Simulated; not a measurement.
# Sb on the Si site in SiO₂: how the atoms around it move

Sb on the Si site in SiO₂, a crystal with space group P3₁21: neutral, in a supercell of 72 atoms whose total spin moment was set to 1 μB. The atoms were relaxed with r²SCAN.

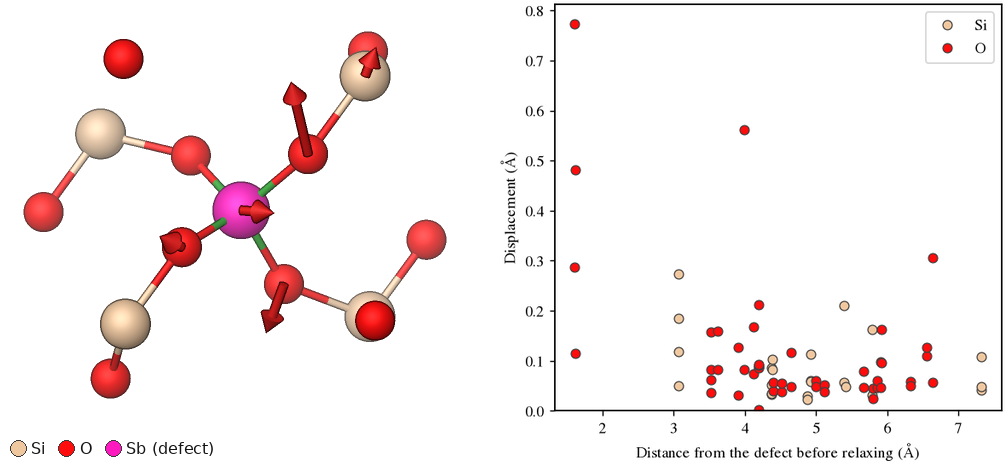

Left: the surroundings of the defect before relaxing, with arrows 2 times as long as the displacements. Right: how far each other atom moves.

The nearest neighbours of the Sb atom are four O. Their distance from it grows from 1.61 to 1.95 Å on average. They don't all do so alike: afterwards they lie between 1.91 and 2.01 Å away. Sb itself leaves the site's centre by 0.33 Å. The largest displacement of another atom is 0.77 Å; beyond 4.9 Å, half the shortest distance between a defect and its periodic image, no atom moves by more than 0.31 Å.

Cost of the run (relaxation of atoms, r2SCAN, spin-polarised, Si23SbO48, 72 atoms, k-mesh 1×1×1, cutoff 500 eV): 6.3 min of wall time on 4 threads of Arm Neoverse V1, shared host.
